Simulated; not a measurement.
# F_C (−1) in a 108-atom cell of SiC (P6_3mc), part 2 of 2

How does the lattice of SiC (P6_3mc) respond to F_C at charge −1, and which states lie at the filling edge? The model is a cell of 108 host atoms with 1 C taken out and 1 F put in.

Plane-wave PAW DFT, r2SCAN; relaxation and single points of a defect supercell at fixed charge in a uniform background.

So far. Step 2 (Relaxation, r2SCAN): Among the atoms that came to bonding distance: Si53–Si5 2.54 Å (from 3.08); Si53–Si17 2.55 Å (from 3.08).

### Step 3. Single point

Level of this step: plane-wave PAW DFT, r2SCAN; single point of a charged defect supercell on the structure relaxed with r2SCAN; PAW set soft_1.

The relaxed structure is kept and the sampling changed to a 2×2×2 shifted mesh. This run also reports how far each state near the gap is spread.

The sampling is now a 2×2×2 shifted mesh.

File qm1.point/input.yaml:

```yaml
crystal:
  checkpoint: "../qm1.relax.run"
  host: checkpoint
total_charge: -1
basis:
  ecutwfc: 500
  xc_grid: 2
hamiltonian:
  xc: r2scan
  pseudopotentials: { kind: paw, paw: { folder: soft_1 } }
kpoints:
  mp_grid: { grid: [2, 2, 2], shift: [0.5, 0.5, 0.5] }
scf:
  occupations: { method: fermi_dirac, width: 0.01 }
  max_iter: 100
output:
  forces: true
  eigenvalues: true
  charged_corrections:
    epsilon: [7.09, 7.09, 7.35]
    static_epsilon: [10.43, 10.43, 10.95]
    defect_position: [0.555556, 0.444444, 0.541528]
  eigenstates: { localisation: true }
  populations: true
  band_densities: [{ bands: [v1, v1] }, { bands: [c1, c1] }]
  write_density: true
  write_potential: true
  volumetric_format: npy
checkpoint:
  read: "../qm1.relax.run"
  write: "../qm1.point.run"
  compress: false
  write_wavefunctions: false
  write_every: 100000
```

Started as:

```console
dft run input.yaml --threads 4 --pin off --max-ram 15073MiB --backend cpu --events-out ev --progress --plain --runs-dir out
```

Numbers of over 12 decimals in the logs are rounded to 6 here.

The log of the run:

```text
[...]
crystal.checkpoint: the structure is that of <dir>, a `relax` run, at its step 28: its result, under r2scan at a charge of -1 e; 108 atoms read, 0 with a starting moment; crystal.structure_sha256 for this input is
[...]
Crystal: 108 atoms, lattice volume = 1116.095 Å³
Basis set: ecut = 500 eV, 28399 PW (Γ), exchange–correlation on 144×144×240 points (8 copies of the dense FFT grid, shifted against one another)
Bands: 326, of which v1, the nominal top of the filled ones, is band 218 counted from 1 (217 counted from 0)
Symmetry: 1 space group operations
[...]
k-points: 4 of 8 (time reversal used)
[...]
SCF iter   7: F=-48672.808902 eV  HF=-48672.808902 eV  |F-HF|=1.58e-8  |Δ(HF+E_count)|=   9.93e-8  Δρ=2.33e-6  dr2=4.53e-8  dr2_τ=3.58e-9  ethr=2.29e-11  ⟨swp⟩=14.8  Hψ=10679  notcnv=0
SCF 1 converged in 7 iterations: F = -48672.808902 eV  dr2 = 4.53e-8
[...]
SCF converged after 7 iterations
Free energy (F): -48672.808902 eV
[...]
Internal energy: -48672.808900 eV  (E = F + TS)
E sigma→0 (E₀):  -48672.808901 eV
Entropy (-TS):   -0.000001 eV (-0.000 meV/atom)
Fermi energy:    11.845433 eV
[...]
--- Forces (eV/Å), atoms counted from 1 ---
  atom   1  Si    -0.00048474     0.00698516     0.01938833
  atom   2  Si    -0.03326189     0.01613538     0.11720074
  [... 8 atoms left out ...]
  atom  11  C      0.07705662    -0.05372708     0.06954213
  [... 11 atoms left out ...]
  atom  23  C      0.02106931     0.08767322    -0.12384280
  [... 23 atoms left out ...]
  atom  47  C     -0.00994569     0.02586330     0.01687839
  [... 3 atoms left out ...]
  atom  51  Si    -0.00194943     0.03818378    -0.04033518
  [... 1 atom left out ...]
  atom  53  Si    -0.22805676    -0.10251370    -0.05489851
  [... 5 atoms left out ...]
  atom  59  F      0.04301445     0.01805568     0.03920556
  [... 11 atoms left out ...]
  atom  71  C     -0.11603037     0.07467040     0.04534998
  [... 17 atoms left out ...]
  atom  89  Si     0.03940487    -0.27520989     0.02193573
  [... 3 atoms left out ...]
  atom  93  C     -0.03878898    -0.01894853     0.03032267
  [... 7 atoms left out ...]
  atom 101  Si    -0.06617240     0.17558126     0.06133616
  [... 7 atoms left out ...]
  max |Σ_I F_I| component: 4.13e-3 eV/Å
[...]
F Makov-Payne    = n/a  (the rows are of the electrons' constant alone; dft place-levels tells what screens the charge)
[...]
--- Band table (eV) ---
[...]
[... further k-points left out ...]
--- Löwdin populations: 108 sites ---
  site symbol       q [e]
     0     Si      2.9424
     1     Si      2.9430
  [... 8 atoms left out ...]
    10      C      4.9764
  [... 11 atoms left out ...]
    22      C      4.9777
  [... 23 atoms left out ...]
    46      C      4.9314
  [... 3 atoms left out ...]
    50     Si      2.7539
  [... 1 atom left out ...]
    52     Si      3.2159
  [... 5 atoms left out ...]
    58      F      7.4512
  [... 11 atoms left out ...]
    70      C      4.9313
  [... 17 atoms left out ...]
    88     Si      3.2432
  [... 3 atoms left out ...]
    92      C      4.9776
  [... 7 atoms left out ...]
   100     Si      3.2389
  [... 7 atoms left out ...]
  spilling = 0.010620 (of n_electrons = 436.000000)
--- Band densities, each state counted as filled ---
  window                                       electrons  max residual (eV)  cut levels
  bands: [v1, v1]                               2.000000             3.2e-9           0
  bands: [c1, c1]                               2.000000             4.2e-4           0
```

Elapsed: 4.3 min, on 4 threads of Arm Neoverse V1, shared host; peak memory 8.1 GiB; 17 min of CPU time.

Under r2SCAN at a 2×2×2 shifted mesh the largest force component on this structure is 0.28 eV/Å, so it isn't at rest in these settings.

From eigenstates.tsv, first k-point; energies on the run's zero. The participation number counts the atoms that a state is spread over, of 108; bands count from 0.

```tsv
spin	band	energy (eV)	occupation	participation	largest share on	share
both	212	8.827	2.00	74.0	C8	0.03
both	213	8.856	2.00	71.8	C69	0.03
both	214	8.927	2.00	73.8	C107	0.03
both	215	9.060	2.00	79.4	C35	0.02
both	216	9.993	2.00	10.1	Si89	0.19
both	217	11.654	2.00	18.7	Si53	0.19
both	218	12.216	0.00	78.1	Si88	0.02
both	219	12.286	0.00	69.1	Si64	0.03
both	220	12.533	0.00	72.8	Si101	0.04
both	221	12.659	0.00	71.2	Si89	0.04
both	222	12.890	0.00	89.6	Si53	0.03
```

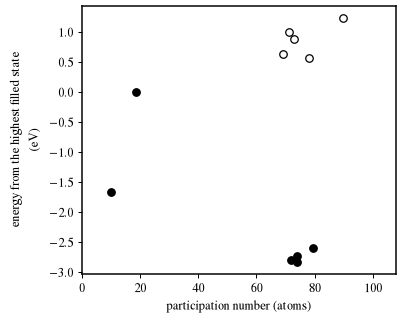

States next to the filling edge at the first k-point: energy against spread. Filled marks are occupied, open marks empty.

Under r2SCAN at the first k-point of a 2×2×2 shifted mesh, the highest filled state is spread over 19 of 108 atoms, and the lowest empty one, 0.56 eV above it, is spread over 78 of 108 atoms.

Valence electrons by atom (Löwdin), nearest atoms first, with the excess over far atoms of the same element, which can also hold differences between inequivalent host sites (the log counts sites from 0):

```tsv
atom	distance from the centre (Å)	electrons	excess
F59	0.80	7.451	-
Si89	1.86	3.243	0.295
Si101	1.87	3.239	0.291
Si51	2.19	2.754	-0.194
Si53	2.51	3.216	0.268
C47	2.97	4.931	-0.053
C71	2.97	4.931	-0.053
C93	3.05	4.978	-0.007
```

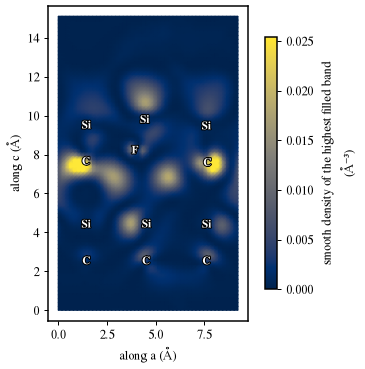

Smooth density of the highest filled band in the ac plane at fractional y = 0.444, through the centre, with atoms of Si and C and F within 0.45 Å of it.

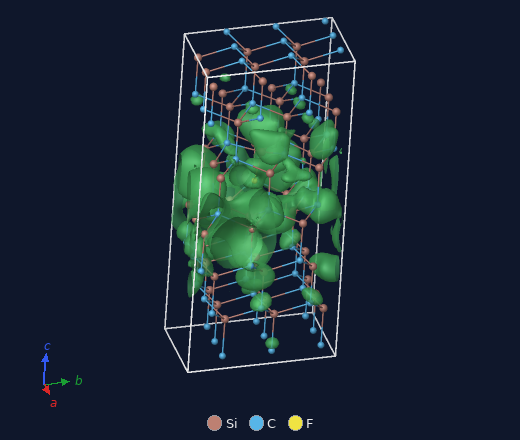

Surface of smooth density of the highest filled band = 0.003 Å⁻³, which holds about 70 % of the integral of its size. Bonds to atoms that aren't drawn are left out.

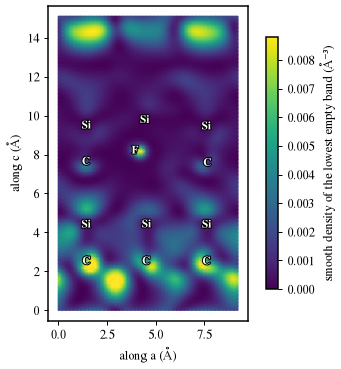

Smooth density of the lowest empty band in the ac plane at fractional y = 0.444, through the centre, with atoms of Si and C and F within 0.45 Å of it.

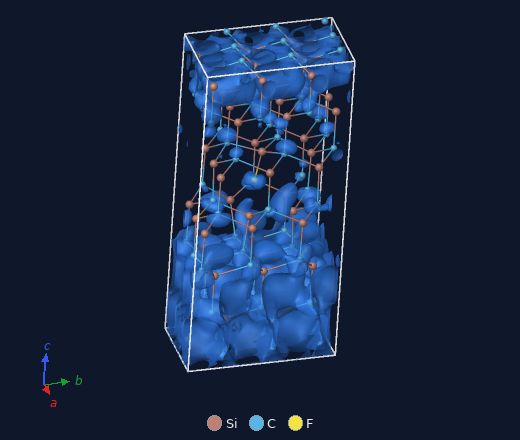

Surface of smooth density of the lowest empty band = 0.0021 Å⁻³, which holds about 70 % of the integral of its size. Bonds to atoms that aren't drawn are left out.

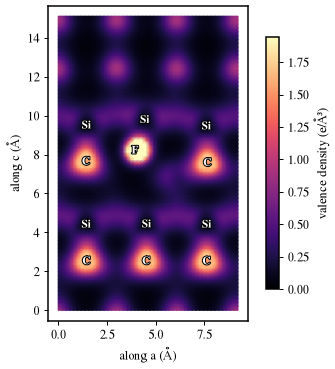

Valence density in the ac plane at fractional y = 0.444, through the centre, with atoms of Si and C and F within 0.45 Å of it. It is the smooth field of the valence electrons, not physical close to the nuclei.

From the caveats of place-levels on the r2SCAN run of this state at a 2×2×2 shifted mesh, each cut to its opening words:

- charge −1: it parts from the run at its places by a charge that spreads by about 1.9 Å along one vector (1.4 Å or more is wide), by the spins about the atoms, where the [...]
- charge −1: a band-filling correction moves a carrier to the host's band edge, which changes its energy by -0.001 eV

### Step 4. Results

```json
{
  "charge": "−1",
  "total moment": "none, the run has no spin polarisation",
  "energy gained in the first finished relaxation of this state as set up": "7.06 eV, from the randomly displaced start",
  "largest displacement from the ideal sites": "0.80 Å",
  "neighbours of F59": "Si 1.64, Si 2.35, Si 2.46, Si 2.47, C 2.56, C 2.57 Å",
  "move of F59 off its site": "0.80 Å",
  "highest filled state at the first k-point": "spread over 19 of 108 atoms",
  "lowest empty state at the first k-point": "0.56 eV above it, spread over 78 of 108 atoms"
}
```

**Reading.** At charge −1 the cell relaxes by 7.06 eV from its start (a figure that depends in part on that start) in its first finished relaxation; after the last one (r2SCAN) atoms stand up to 0.80 Å from the ideal sites; at the first k-point the highest filled state is spread over 19 of 108 atoms and the lowest empty one lies 0.56 eV above it. place-levels (r2SCAN) holds charge −1 at 0 μB (lowest) and 2 μB (0.25 eV over the lowest), and puts (0/−1) at 2.59 eV (with band filling) above the valence top, with a gap of 2.37 eV. The energy fell by 7.062 eV from the randomly displaced start; against the sites as typed, F59 ends farthest off, by 0.80 Å, once the mean shift is taken out. F59 ends 0.80 Å from where it was put, so the defect's name tells the start alone. Against a neutral run at the same places, place-levels reads the difference in charge as wide (1.85 Å where it is widest against the cell, wide from 1.39 Å); the carrier so read can be that of either run. Keep in mind: r2SCAN makes the gap too small and tends to spread out bound carriers; force components of up to 0.28 eV/Å remain in a run at the final settings.

[Logs are printed without paths, hosts, clocks, repeated set-up lines and the standing remarks that a program may print on its own settings, such as how far it seeks lower states.]

[Hosts, paths, dates, database ids (printed as entryN), source tags and the programs' standing remarks are cut or masked in the printed files.]

[A defect's name tells the site on which it was built; relaxed atoms can leave that site.]

[For some hosts the program warned that the k-mesh of the response run may be too coarse for force constants and the static dielectric constant; such warnings are not shown here.]
